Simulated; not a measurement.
# ZnSe (Stilleite) under biaxial strain, [001] free

How do the gap, the valleys and the masses of ZnSe (Stilleite) change in a film strained to its substrate, grown along [001]?

Program: an electronic-structure code. Level of theory: DFT r2SCAN, spin-orbit coupling, plane waves, PAW; PAW set soft_1. Results are calculated unless marked as measured.

## (1) The starting structure

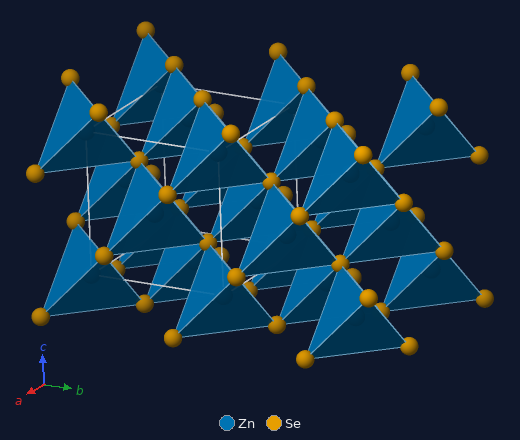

Start, viewed slightly off an axis; zinc blue, selenium orange. 1×2×1 cells are drawn. This picture shows the conventional cell, with its axes. Some periodic images of atoms are drawn too.

## (2) Tight relaxation

The runs that follow take small differences, which need a base closer to rest than an ordinary relaxation gives.

The input, input.yaml:

```yaml
crystal:
  lattice:
    - [0.0, 2.8338, 2.8338]
    - [2.8338, 0.0, 2.8338]
    - [2.8338, 2.8338, 0.0]
  atoms:
    - { symbol: Zn, position: [0.0, 0.0, 0.0] }
    - { symbol: Se, position: [0.75, 0.75, 0.75] }
kpoints:
  mp_grid: { grid: [6, 6, 6] }
hamiltonian:
  xc: r2scan
  pseudopotentials: { kind: paw_fr, paw: { folder: soft_1 } }
scf:
  occupations: { method: fixed }
output:
  forces: true
  stress: true
  eigenvalues: true
magnetization:
  noncollinear: true
  spin_orbit: true
relax:
  adjacent_minimum: "off"
  f_tol: 0.001
  max_steps: 60
  cell: { stress_tol: 0.01 }
```

Run with:

```
$ dft run input.yaml --threads 4 --pin off --max-ram 9216MiB --backend cpu --events-out ev --progress --plain --runs-dir out
```

Numbers of over 12 decimals in the logs are rounded to 6 here.

Log:

```text
Engine: dft, x86_64-unknown-linux-gnu
Pseudopotentials: kind: paw_fr
Pseudopotential: Zn, paw, valence charge 12, recommended cutoff 500 eV (meta_gga), soft_1/Zn.paw
Pseudopotential: Se, paw, valence charge 16, recommended cutoff 500 eV (meta_gga), soft_1/Se.paw
Functional definition: r2SCAN
  parameter k0 = 0.174
  parameter k1 = 0.065
  parameter a1 = 4.9479
[...]
F+E_penalty+E_count = -8799.99473220 eV   max|allowed force component| = 2.212e-17 eV/Å   (the final SCF, on the basis selected at the relaxed cell)
  cell:  # Å, volume = 45.4957 Å³
    - [0, 2.833437, 2.833437]
    - [2.833437, 0, 2.833437]
    - [2.833437, 2.833437, 0]
  atoms:
    - { symbol: Zn, position: [0, 0, 0] }
    - { symbol: Se, position: [0.750000, 0.750000, 0.750000] }
[key lines of the parts left out:]
SCF converged after 6 iterations
Magnetization: |M| = 0.0000 μB,  M = (+0.0000, +0.0000, +0.0000) μB
Free energy (F): -8799.994732 eV
Fermi energy:    6.356276 eV
P = ⅓ Tr σ = -0.0069 GPa (-0.069 kbar)
```

Elapsed: 40 s, on 4 threads of AMD EPYC (Zen 3), shared host; peak memory 0.72 GiB.

Little changed from the start: no atom moved by 0.005 Å and no cell edge by 0.1 %.

Numbers from this step:

```
free energy                         : -8799.9947 eV
pressure                            : -0.006908 GPa
energy per atom                     : -4399.9974 eV
volume per atom                     : 22.75 Å³/atom
VBM k                               : 0, 0, 0
CBM k                               : 0, 0, 0
gap on the ground-state mesh        : 1.739 eV
direct gap on the ground-state mesh : 1.739 eV
```

## (3) Cell, strain +0 %

A single point: the atoms stay put, and the electrons are solved self-consistently.

The unstrained member of the series.

input.yaml, the sections that differ from step 2:

```yaml
crystal:
  lattice:
    - [0.0, 2.8334372954, 2.8334372954]
    - [2.8334372954, 0.0, 2.8334372954]
    - [2.8334372954, 2.8334372954, 0.0]
  atoms:
    - { symbol: Zn, position: [0.0, 0.0, 0.0] }
    - { symbol: Se, position: [0.75, 0.75, 0.75] }
scf:
  occupations: { method: gaussian, width: 0.02 }
# kpoints, hamiltonian, output, magnetization: as in step 2
# relax: removed
```

Log:

```text
[...]
Crystal: 2 atoms, lattice volume = 45.496 Å³
Basis set: ecut = 500 eV, 1139 PW (Γ), exchange–correlation on 120×120×120 points (64 copies of the dense FFT grid, shifted against one another)
Bands: 36, of which v1, the nominal top of the filled ones, is band 28 counted from 1 (27 counted from 0)
[...]
k-point 0: bands = [... 24 lower, 6.3563, 6.3563, 6.3563, 6.3563, 8.0950, 8.0950, 12.4572, 12.4572, ... 4 higher]
  k-point 1: bands = [... 24 lower, 5.8645, 5.8645, 6.0903, 6.1024, 9.3003, 9.3003, 12.6045, 12.6045, ... 4 higher]
  k-point 2: bands = [... 24 lower, 5.4271, 5.4271, 5.6480, 5.6599, 9.4283, 9.4283, 13.1807, 13.1807, ... 4 higher]
  k-point 15: bands = [... 24 lower, 3.4469, 3.5839, 3.6701, 3.6744, 11.0620, 11.0833, 11.4575, 11.5532, ... 4 higher]
[key lines of the parts left out:]
SCF converged after 8 iterations
Magnetization: |M| = 0.0000 μB,  M = (+0.0000, +0.0000, +0.0000) μB
Free energy (F): -8799.994732 eV
Fermi energy:    7.225738 eV
P = ⅓ Tr σ = -0.0070 GPa (-0.070 kbar)
```

The job ended after 20 s (4 threads; peak memory 0.7 GiB; 39 s of CPU time).

The pressure is -0.01 GPa.

The run ends at a pressure of -0.01 GPa.

## (4) Band edges, strain +0 %

The curvature is taken from levels at small steps around each extremum, in 13 directions and at two step lengths.

input.yaml, the sections that differ from step 3:

```yaml
scf:
  occupations: { method: gaussian, width: 0.01 }
  n_extra_bands: 16
output:
  eigenvalues: true
  eigenstates:
    kpoints:
      - [0.0, 0.0, 0.0]
      - [0.0, 0.003607644, 0.003607644]
      - [0.003607644, 0.0, 0.003607644]
      - [0.003607644, 0.003607644, 0.0]
      - [0.00255099, 0.00255099, 0.00510198]
      - [-0.00255099, 0.00255099, 0.0]
      - [0.00255099, 0.00510198, 0.00255099]
      - [-0.00255099, 0.0, 0.00255099]
      [... 98 more points cut here ...]
checkpoint:
  read: start.run
  write: ck
  compress: false
  write_wavefunctions: false
  write_every: 100000
# crystal, kpoints, hamiltonian, magnetization: as in step 3
```

Log:

```text
[...]
Crystal: 2 atoms, lattice volume = 45.496 Å³
Basis set: ecut = 500 eV, 1139 PW (Γ), exchange–correlation on 120×120×120 points (64 copies of the dense FFT grid, shifted against one another)
Bands: 44, of which v1, the nominal top of the filled ones, is band 28 counted from 1 (27 counted from 0)
Symmetry: 24 space group operations + 24 with time reversal
[...]
k-point 0: bands = [... 24 lower, 6.3563, 6.3563, 6.3563, 6.3563, 8.0950, 8.0950, 12.4572, 12.4572, ... 12 higher]
  k-point 1: bands = [... 24 lower, 5.8645, 5.8645, 6.0903, 6.1024, 9.3003, 9.3003, 12.6045, 12.6045, ... 12 higher]
  k-point 2: bands = [... 24 lower, 5.4271, 5.4271, 5.6480, 5.6599, 9.4283, 9.4283, 13.1807, 13.1807, ... 12 higher]
  k-point 15: bands = [... 24 lower, 3.4469, 3.5839, 3.6701, 3.6744, 11.0620, 11.0833, 11.4575, 11.5532, ... 12 higher]
[key lines of the parts left out:]
SCF converged after 3 iterations
Magnetization: |M| = 0.0000 μB,  M = (+0.0000, +0.0000, +0.0000) μB
Free energy (F): -8799.994732 eV
Fermi energy:    7.225682 eV
```

Run time: 60 s. Hardware: 4 threads; peak memory 0.73 GiB; 2.3 min of CPU time.

Principal masses from central differences at 0.008 and 0.03 1/Å; none where several bands meet, where no mass tensor could be fitted or where the gap at the point is too small for a parabola. Band extrema:

| band | point | k1 | k2 | k3 | valleys in the zone | degeneracy | E - E_VBM (eV) | direct gap there (eV) | m1 (m_e) | m2 (m_e) | m3 (m_e) | DOS mass of one valley (m_e) | conductivity mass (m_e) | non-parabolicity (1/eV) |
| --- | --- | --- | --- | --- | --- | --- | --- | --- | --- | --- | --- | --- | --- | --- |
| conduction | Γ | 0 | 0 | 0 | 1 | 2 | 1.739 | 1.739 | 0.123 | 0.123 | 0.123 | 0.123 | 0.123 | - |
| valence | Γ | 0 | 0 | 0 | 1 | 4 | 0 | 1.739 | - | - | - | - | - | - |

The gap is 1.739 eV.

## (5) Cell, strain -0.5 %

The strain in the plane is imposed. The free axis is adjusted in a few runs until its stress vanishes, with the ions relaxed where symmetry leaves them free; the last run is shown.

The cell differs from the one that the last finished run ended in (c 4.007 → 3.987 Å, γ 60.0 → 59.6°; other edges change by under 0.2 %).

input.yaml, the sections that differ from step 4:

```yaml
crystal:
  lattice:
    - [0.0, 2.8192701089, 2.8497410186]
    - [2.8192701089, 0.0, 2.8497410186]
    - [2.8192701089, 2.8192701089, 0.0]
  atoms:
    - { symbol: Zn, position: [0.0, 0.0, 0.0] }
    - { symbol: Se, position: [0.75, 0.75, 0.75] }
scf:
  occupations: { method: gaussian, width: 0.02 }
output:
  forces: true
  stress: true
  eigenvalues: true
# kpoints, hamiltonian, magnetization: as in step 4
# checkpoint: removed
```

Log:

```text
[...]
Crystal: 2 atoms, lattice volume = 45.301 Å³
Basis set: ecut = 500 eV, 1155 PW (Γ), exchange–correlation on 120×120×120 points (64 copies of the dense FFT grid, shifted against one another)
Bands: 36, of which v1, the nominal top of the filled ones, is band 28 counted from 1 (27 counted from 0)
Symmetry: 8 space group operations + 8 with time reversal
[...]
k-point 0: bands = [... 24 lower, 6.4013, 6.4013, 6.4283, 6.4283, 8.1710, 8.1710, 12.5142, 12.5142, ... 4 higher]
  k-point 1: bands = [... 24 lower, 5.9177, 5.9202, 6.1479, 6.1602, 9.3741, 9.3746, 12.6598, 12.6681, ... 4 higher]
  k-point 2: bands = [... 24 lower, 5.4762, 5.4769, 5.7045, 5.7163, 9.4947, 9.4949, 13.2244, 13.2255, ... 4 higher]
  k-point 29: bands = [... 24 lower, 3.9925, 3.9925, 4.1650, 4.1650, 9.6545, 9.6545, 10.2356, 10.2356, ... 4 higher]
[key lines of the parts left out:]
SCF converged after 8 iterations
Magnetization: |M| = 0.0000 μB,  M = (+0.0000, +0.0000, +0.0000) μB
Free energy (F): -8799.994183 eV
Fermi energy:    7.299619 eV
P = ⅓ Tr σ = 0.2727 GPa (2.727 kbar)
```

It took 26 s on 4 threads; peak memory 0.74 GiB; 68 s of CPU time.

With a free strain of +0.57 %, built into this cell, the stress on the free axis is gone.

## (6) Band edges, strain -0.5 %

input.yaml, the sections that differ from step 5:

```yaml
scf:
  occupations: { method: gaussian, width: 0.01 }
  n_extra_bands: 16
output:
  eigenvalues: true
  eigenstates:
    kpoints:
      - [0.0, 0.0, 0.0]
      - [0.0, 0.003589606, 0.003589606]
      - [0.003589606, 0.0, 0.003589606]
      - [0.003628403, 0.003628403, 0.0]
      - [0.002538235, 0.002538235, 0.00507647]
      - [-0.002538235, 0.002538235, 0.0]
      - [0.002565668, 0.005103903, 0.002538235]
      - [-0.002565668, -2.7433e-05, 0.002538235]
      [... 98 more points cut here ...]
checkpoint:
  read: start.run
  write: ck
  compress: false
  write_wavefunctions: false
  write_every: 100000
# crystal, kpoints, hamiltonian, magnetization: as in step 5
```

Log:

```text
[...]
Crystal: 2 atoms, lattice volume = 45.301 Å³
Basis set: ecut = 500 eV, 1155 PW (Γ), exchange–correlation on 120×120×120 points (64 copies of the dense FFT grid, shifted against one another)
Bands: 44, of which v1, the nominal top of the filled ones, is band 28 counted from 1 (27 counted from 0)
Symmetry: 8 space group operations + 8 with time reversal
[...]
k-point 0: bands = [... 24 lower, 6.4013, 6.4013, 6.4283, 6.4283, 8.1710, 8.1710, 12.5142, 12.5142, ... 12 higher]
  k-point 1: bands = [... 24 lower, 5.9177, 5.9202, 6.1479, 6.1602, 9.3741, 9.3746, 12.6598, 12.6681, ... 12 higher]
  k-point 2: bands = [... 24 lower, 5.4762, 5.4769, 5.7045, 5.7163, 9.4947, 9.4949, 13.2244, 13.2255, ... 12 higher]
  k-point 29: bands = [... 24 lower, 3.9925, 3.9925, 4.1650, 4.1650, 9.6545, 9.6545, 10.2356, 10.2356, ... 12 higher]
[key lines of the parts left out:]
SCF converged after 3 iterations
Magnetization: |M| = 0.0000 μB,  M = (+0.0000, +0.0000, +0.0000) μB
Free energy (F): -8799.994183 eV
Fermi energy:    7.299623 eV
```

Wall time 47 s (4 threads); peak memory 0.76 GiB.

Principal masses from central differences at 0.008 and 0.03 1/Å; none where several bands meet, where no mass tensor could be fitted or where the gap at the point is too small for a parabola; none for the valence maximum, since another band lies close below it and the curvature changes within a few kT or between the two step lengths. Band extrema:

| band | point | k1 | k2 | k3 | valleys in the zone | degeneracy | E - E_VBM (eV) | direct gap there (eV) | m1 (m_e) | m2 (m_e) | m3 (m_e) | DOS mass of one valley (m_e) | conductivity mass (m_e) | non-parabolicity (1/eV) |
| --- | --- | --- | --- | --- | --- | --- | --- | --- | --- | --- | --- | --- | --- | --- |
| conduction | Γ | 0 | 0 | 0 | 1 | 2 | 1.743 | 1.743 | 0.123 | 0.123 | 0.123 | 0.123 | 0.123 | - |
| valence | Γ | 0 | 0 | 0 | 1 | 2 | 0 | 1.743 | - | - | - | - | - | - |

The gap is 1.743 eV, +4 meV against the first member of the series.

## (7) Cell, strain +0.5 %

The cell differs from the one that the last finished run ended in (c 3.987 → 4.027 Å, α 60.2 → 59.8°, β 60.2 → 59.8°, γ 59.6 → 60.4°; other edges change by under 0.2 %).

input.yaml, the sections that differ from step 6:

```yaml
crystal:
  lattice:
    - [0.0, 2.8476044819, 2.8171335722]
    - [2.8476044819, 0.0, 2.8171335722]
    - [2.8476044819, 2.8476044819, 0.0]
  atoms:
    - { symbol: Zn, position: [0.0, 0.0, 0.0] }
    - { symbol: Se, position: [0.75, 0.75, 0.75] }
scf:
  occupations: { method: gaussian, width: 0.02 }
output:
  forces: true
  stress: true
  eigenvalues: true
# kpoints, hamiltonian, magnetization: as in step 6
# checkpoint: removed
```

Log:

```text
[...]
Crystal: 2 atoms, lattice volume = 45.687 Å³
Basis set: ecut = 500 eV, 1179 PW (Γ), exchange–correlation on 120×120×120 points (64 copies of the dense FFT grid, shifted against one another)
Bands: 36, of which v1, the nominal top of the filled ones, is band 28 counted from 1 (27 counted from 0)
Symmetry: 8 space group operations + 8 with time reversal
[...]
k-point 0: bands = [... 24 lower, 6.2861, 6.2861, 6.3136, 6.3136, 8.0198, 8.0198, 12.4028, 12.4028, ... 4 higher]
  k-point 1: bands = [... 24 lower, 5.8072, 5.8094, 6.0370, 6.0491, 9.2271, 9.2277, 12.5352, 12.5433, ... 4 higher]
  k-point 2: bands = [... 24 lower, 5.3717, 5.3726, 5.5998, 5.6114, 9.3612, 9.3614, 13.1098, 13.1098, ... 4 higher]
  k-point 29: bands = [... 24 lower, 3.8324, 3.8324, 4.0026, 4.0026, 9.4888, 9.4888, 9.9801, 9.9801, ... 4 higher]
[key lines of the parts left out:]
SCF converged after 8 iterations
Magnetization: |M| = 0.0000 μB,  M = (+0.0000, +0.0000, +0.0000) μB
Free energy (F): -8799.994176 eV
Fermi energy:    7.166724 eV
P = ⅓ Tr σ = -0.2805 GPa (-2.805 kbar)
```

Run time: 17 s. Hardware: 4 threads; peak memory 0.75 GiB.

With a free strain of -0.57 %, built into this cell, the stress on the free axis is gone.

## (8) Band edges, strain +0.5 %

input.yaml, the sections that differ from step 7:

```yaml
scf:
  occupations: { method: gaussian, width: 0.01 }
  n_extra_bands: 16
output:
  eigenvalues: true
  eigenstates:
    kpoints:
      - [0.0, 0.0, 0.0]
      - [0.0, 0.003625683, 0.003625683]
      - [0.003625683, 0.0, 0.003625683]
      - [0.003586886, 0.003586886, 0.0]
      - [0.002563745, 0.002563745, 0.00512749]
      - [-0.002563745, 0.002563745, 0.0]
      - [0.002536311, 0.005100056, 0.002563745]
      - [-0.002536311, 2.7433e-05, 0.002563745]
      [... 98 more points cut here ...]
checkpoint:
  read: start.run
  write: ck
  compress: false
  write_wavefunctions: false
  write_every: 100000
# crystal, kpoints, hamiltonian, magnetization: as in step 7
```

Log:

```text
[...]
Crystal: 2 atoms, lattice volume = 45.687 Å³
Basis set: ecut = 500 eV, 1179 PW (Γ), exchange–correlation on 120×120×120 points (64 copies of the dense FFT grid, shifted against one another)
Bands: 44, of which v1, the nominal top of the filled ones, is band 28 counted from 1 (27 counted from 0)
Symmetry: 8 space group operations + 8 with time reversal
[...]
k-point 0: bands = [... 24 lower, 6.2861, 6.2861, 6.3136, 6.3136, 8.0199, 8.0199, 12.4028, 12.4028, ... 12 higher]
  k-point 1: bands = [... 24 lower, 5.8072, 5.8094, 6.0370, 6.0491, 9.2271, 9.2277, 12.5352, 12.5433, ... 12 higher]
  k-point 2: bands = [... 24 lower, 5.3717, 5.3725, 5.5998, 5.6114, 9.3612, 9.3614, 13.1098, 13.1098, ... 12 higher]
  k-point 29: bands = [... 24 lower, 3.8324, 3.8324, 4.0026, 4.0026, 9.4888, 9.4888, 9.9801, 9.9801, ... 12 higher]
[key lines of the parts left out:]
SCF converged after 3 iterations
Magnetization: |M| = 0.0000 μB,  M = (+0.0000, +0.0000, +0.0000) μB
Free energy (F): -8799.994176 eV
Fermi energy:    7.166728 eV
```

Run time: 48 s. Hardware: 4 threads; peak memory 0.76 GiB.

Principal masses from central differences at 0.008 and 0.03 1/Å; none where several bands meet, where no mass tensor could be fitted or where the gap at the point is too small for a parabola; none for the valence maximum, since another band lies close below it and the curvature changes within a few kT or between the two step lengths. Band extrema:

| band | point | k1 | k2 | k3 | valleys in the zone | degeneracy | E - E_VBM (eV) | direct gap there (eV) | m1 (m_e) | m2 (m_e) | m3 (m_e) | DOS mass of one valley (m_e) | conductivity mass (m_e) | non-parabolicity (1/eV) |
| --- | --- | --- | --- | --- | --- | --- | --- | --- | --- | --- | --- | --- | --- | --- |
| conduction | Γ | 0 | 0 | 0 | 1 | 2 | 1.706 | 1.706 | 0.122 | 0.122 | 0.122 | 0.122 | 0.122 | - |
| valence | Γ | 0 | 0 | 0 | 1 | 2 | 0 | 1.706 | - | - | - | - | - | - |

The gap is 1.706 eV, -33 meV against the first member of the series.

## (9) Cell, strain -1 %

The cell differs from the one that the last finished run ended in (c 4.027 → 3.967 Å, α 59.8 → 60.4°, β 59.8 → 60.4°, γ 60.4 → 59.3°; other edges change by under 0.2 %).

input.yaml, the sections that differ from step 8:

```yaml
crystal:
  lattice:
    - [0.0, 2.8051029225, 2.8660447417]
    - [2.8051029225, 0.0, 2.8660447417]
    - [2.8051029225, 2.8051029225, 0.0]
  atoms:
    - { symbol: Zn, position: [0.0, 0.0, 0.0] }
    - { symbol: Se, position: [0.75, 0.75, 0.75] }
scf:
  occupations: { method: gaussian, width: 0.02 }
output:
  forces: true
  stress: true
  eigenvalues: true
# kpoints, hamiltonian, magnetization: as in step 8
# checkpoint: removed
```

Log:

```text
[...]
Crystal: 2 atoms, lattice volume = 45.104 Å³
Basis set: ecut = 500 eV, 1163 PW (Γ), exchange–correlation on 120×120×120 points (64 copies of the dense FFT grid, shifted against one another)
Bands: 36, of which v1, the nominal top of the filled ones, is band 28 counted from 1 (27 counted from 0)
Symmetry: 8 space group operations + 8 with time reversal
[...]
k-point 0: bands = [... 24 lower, 6.4493, 6.4493, 6.5021, 6.5021, 8.2476, 8.2476, 12.5740, 12.5740, ... 4 higher]
  k-point 1: bands = [... 24 lower, 5.9689, 5.9740, 6.2100, 6.2225, 9.4489, 9.4498, 12.7095, 12.7253, ... 4 higher]
  k-point 2: bands = [... 24 lower, 5.5199, 5.5212, 5.7692, 5.7808, 9.5603, 9.5608, 13.2546, 13.2569, ... 4 higher]
  k-point 29: bands = [... 24 lower, 4.0758, 4.0758, 4.2494, 4.2494, 9.7419, 9.7419, 10.3658, 10.3658, ... 4 higher]
[key lines of the parts left out:]
SCF converged after 8 iterations
Magnetization: |M| = 0.0000 μB,  M = (+0.0000, +0.0000, +0.0000) μB
Free energy (F): -8799.992420 eV
Fermi energy:    7.374881 eV
P = ⅓ Tr σ = 0.5584 GPa (5.584 kbar)
```

It took 28 s on 4 threads; peak memory 0.74 GiB; 68 s of CPU time.

With a free strain of +1.15 %, built into this cell, the stress on the free axis is gone.

(Continued in part 2 of 3.)

[Launcher and loader lines and one remark on files are left out of these logs.]

[Logs are printed without paths, hosts, clocks, repeated set-up lines and the standing remarks that a program may print on its own settings, such as how far it seeks lower states.]

[Hosts, paths, dates, database ids (printed as entryN), source tags and the programs' standing remarks are cut or masked in the printed files.]
